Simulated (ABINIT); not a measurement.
A series of runs on B2O3 (Cmc2_1).

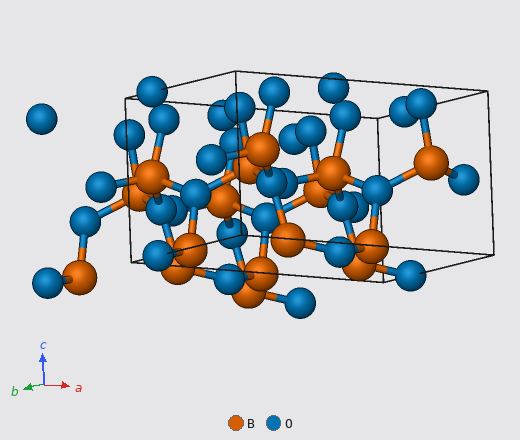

The structure (boron orange, oxygen blue). Bonds to atoms that aren't drawn are left out. 1×2×1 conventional cells are drawn. Some periodic images of atoms are drawn too.

Symmetry: Cmc2_1, No. 36, orthorhombic system. The conventional cell has a = 7.817 Å, b = 4.618 Å, c = 4.133 Å, α = 90.00°, β = 90.00°, γ = 90.00°. Nearest to B lie 4 O at 1.38 to 1.51 Å. Nearest to O lie 2 B at 1.38 Å. Nearest to O lie 3 B at 1.50 to 1.51 Å. Farther neighbours and most contacts between anions are not listed.

```xyz
10
Lattice="3.9087 -2.3092 0.0000 3.9087 2.3092 0.0000 0.0000 0.0000 4.1334" Properties=species:S:1:pos:R:3 pbc="T T T"
B     1.2899   -0.7364    1.7865
B     6.5274    0.7364    3.8532
B     1.2899    0.7364    3.8532
B     6.5274   -0.7364    1.7865
O     3.9087    1.1772    2.0659
O     3.9087   -1.1772    4.1327
O     6.1821    0.6018    2.4039
O     1.6352   -0.6018    0.3372
O     6.1821   -0.6018    0.3372
O     1.6352    0.6018    2.4039
```

The cell and positions are those that the Materials Project relaxed with its own functionals (PBE, PBE+U or r2SCAN), kept fixed.

G0W0 on PBEsol (3×3×2 mesh, Godby-Needs plasmon pole), bands and screening cutoff raised together. Program: ABINIT 10.8.3.

```tsv
run	1000 / bands	G0W0 gap (eV)
366 bands, screening to 201.4 eV	2.732	11.249
260 bands, screening to 157 eV	3.846	11.182
127 bands, screening to 90.6 eV	7.874	11.036
91 bands, screening to 68.6 eV	10.99	11.109
66 bands, screening to 50.3 eV	15.15	11.318
```

Q: Fit the values against 1000 / bands by a straight line and predict the withheld run, 183 bands, screening to 120.8 eV (1000 / bands = 5.464). How good is the prediction?

Least squares: the means are x = 8.119 and y = 11.179 eV; Σ(x − x̄)(y − ȳ) = 0.4218 and Σ(x − x̄)² = 105, so the slope is 0.004016.

G0W0: 11.146 +0.00402 x eV, with an r.m.s. residual of 0.098 eV. It predicts 11.168 eV; the run gave 11.087 eV, a miss of −0.081 eV, 29 % of the range of the series. The form is too simple for this series: the cheapest rung is not yet where the law holds.

With all rows in place the slope between neighbours lies between -0.06015 and +0.05021, so the series is no line and its intercept is not to be trusted.

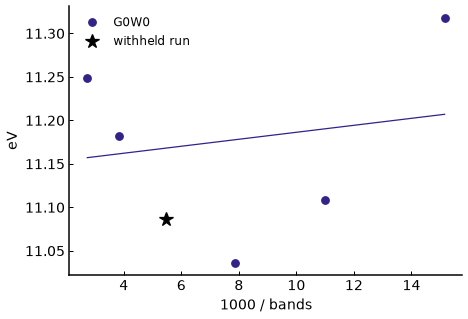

The fit and the withheld run.

Limits: not at the basis limit; coarse k mesh.

Wall times in the study that this comes from, which may hold more runs than are used here (ABINIT, PBEsol, B2O3, 10 atoms, cutoff 36 Ha), all on 4 MPI ranks of Arm Neoverse V2, shared host:

| run | k-mesh | bands | screening cutoff | frequencies | wall time |
| --- | --- | --- | --- | --- | --- |
| SCF | 6×6×6 | – | – | – | 92 s |
| states at fixed density | 3×3×2 | 402 | – | – | 4 min |
| screening | 3×3×2 | 66 | 1.9 Ha | plasmon pole | 23 s |
| G0W0 self-energy | 3×3×2 | 66 | 1.9 Ha | plasmon pole | 3.4 s |
| screening | 3×3×2 | 91 | 2.5 Ha | plasmon pole | 33 s |
| G0W0 self-energy | 3×3×2 | 91 | 2.5 Ha | plasmon pole | 3.8 s |
| screening | 3×3×2 | 127 | 3.3 Ha | plasmon pole | 53 s |
| G0W0 self-energy | 3×3×2 | 127 | 3.3 Ha | plasmon pole | 5.4 s |
| screening | 3×3×2 | 183 | 4.4 Ha | plasmon pole | 79 s |
| G0W0 self-energy | 3×3×2 | 183 | 4.4 Ha | plasmon pole | 9.2 s |
| screening | 3×3×2 | 260 | 5.8 Ha | plasmon pole | 2.3 min |
| G0W0 self-energy | 3×3×2 | 260 | 5.8 Ha | plasmon pole | 22 s |
| screening | 3×3×2 | 366 | 7.4 Ha | plasmon pole | 3.7 min |
| G0W0 self-energy | 3×3×2 | 366 | 7.4 Ha | plasmon pole | 55 s |

Each time is that of one step. Some steps read the files of earlier runs, which need not all be listed here.

[Paths, hosts, dates, memory and timing lines, banners, echoed tables and standing remarks are left out of the program output.]

[Logs are printed without paths, hosts, clocks, repeated set-up lines and the standing remarks that a program may print on its own settings, such as how far it seeks lower states.]

[Runs of the session that timed out or met a known fault of the program may be left out.]

[Hosts, paths, dates, database ids (printed as entryN), source tags and the programs' standing remarks are cut or masked in the printed files.]

[G0W0 gaps are taken among the corrected bands and points alone; a level outside them can change the order at an edge.]

[Where the unnamed code stands beside ABINIT at settings called matched, ABINIT's density can come from a denser mesh and the files from another edition; pairs whose starting gaps differed by over 0.03 eV were left out, so agreement reads better than it is.]
